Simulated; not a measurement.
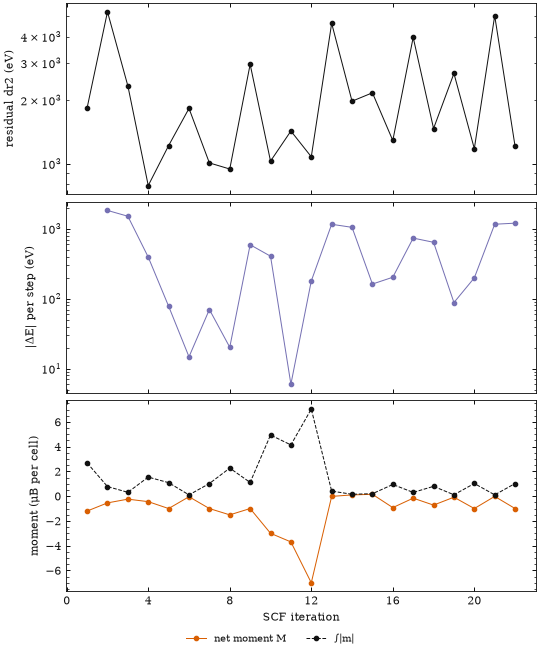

The plot shows the SCF iterations of a calculation: density residual dr2, step-to-step change of the Harris–Foulkes energy, magnetic moments. dr2 is the charge part; the magnetisation has a residual of its own.

La$_{4}$Gd$_{3}$ScCl$_{8}$O$_{8}$ (24 atoms in the cell), run with an electronic-structure code.

```
crystal:
  lattice:
    - [-3.55857e-05, -8.0335634485, 0.0006796768]
    - [8.0329483904, 3.55857e-05, 0.0003801257]
    - [-4.0161261369, 4.0161734064, 6.965255666]
  atoms:
    - { symbol: Cl, position: [0.8096506177, 0.8221802282, 0.6318865432] }
    - { symbol: Cl, position: [0.3222225305, 0.8221972321, 0.6319411073] }
    - { symbol: Cl, position: [0.8096594899, 0.3096071719, 0.6318633969] }
    - { symbol: Cl, position: [0.3222293985, 0.3096988651, 0.6319182045] }
    - { symbol: Cl, position: [0.4349672126, 0.4349310739, 0.3699110777] }
    - { symbol: Cl, position: [0.9353448947, 0.4352993254, 0.3705395589] }
    - { symbol: Cl, position: [0.430724197, 0.9307339805, 0.3615214972] }
    - { symbol: Cl, position: [0.9350072932, 0.9349443933, 0.3699551882] }
    - { symbol: Gd, position: [0.6643508609, 0.6642703127, 0.8284989618], spin: 7.0 }
    - { symbol: Sc, position: [0.1930428615, 0.6929038287, 0.8857051063] }
    - { symbol: Gd, position: [0.6646206971, 0.1645586811, 0.8290736361], spin: -7.0 }
    - { symbol: Gd, position: [0.1643569564, 0.1642750549, 0.8284892127], spin: -7.0 }
    - { symbol: La, position: [0.5891828823, 0.0891490327, 0.1762210599] }
    - { symbol: La, position: [0.0870627908, 0.0890647914, 0.1761416769] }
    - { symbol: La, position: [0.5891550654, 0.5870335695, 0.1761983776] }
    - { symbol: La, position: [0.0870829686, 0.5870300473, 0.1761161339] }
    - { symbol: O, position: [1.00285065, 0.7453730576, 0.9907342944] }
    - { symbol: O, position: [0.4881097409, 0.7454498783, 0.9908826256] }
    - { symbol: O, position: [0.9993742742, 0.2467328718, 0.9934590094] }
    - { symbol: O, position: [0.4943020603, 0.2467582183, 0.9935128919] }
    - { symbol: O, position: [0.7467975521, 0.4993167101, 0.9934879638] }
    - { symbol: O, position: [0.2454661945, 0.5027823184, 0.9907560116] }
    - { symbol: O, position: [0.7468092002, 0.9942104686, 0.9934993714] }
    - { symbol: O, position: [0.2455064744, 0.9880336274, 0.9908344983] }
basis:
  ecutwfc: 420
kpoints:
  mp_grid: { grid: [2, 2, 2] }
hamiltonian:
  xc: pbe
  hubbard: { sites: [{ species: Gd, l: f, u_eff: 4.0 }] }
scf:
  occupations: { method: gaussian, width: 0.02 }
  lower_state_search: "off"
  mixing: { algorithm: anderson, beta: 0.9, ndim: 4 }
output:
  forces: true
  eigenvalues: true
  stress: true
magnetization:
  spin_polarized: true
```

Command:
```bash
dft run input.yaml --threads 8 --pin off --max-ram 14336MiB --backend cpu --events-out ev --progress --plain --runs-dir out
```

Question: How did this run end?

Answer: It was still iterating, at step 22, when the time limit ended it. The residual never comes down: it stays between about 800 and 5 × 10³.

Question: What is the residual at the start and at the end?

Answer: It starts near 1.8 × 10³ and ends near 1.2 × 10³ eV.

Question: How do the moments develop?

Answer: The net moment doesn't settle. Over the last points it still swings between −1.0 and 0.0 μB per cell.

The run behind this (24 atoms in its input) was stopped at its time limit after 46 s of wall time on 8 threads of Intel Xeon Platinum 8259CL (Skylake/Cascade Lake), with a peak memory of 3.1 GiB. The host was shared, and the program was a development build.
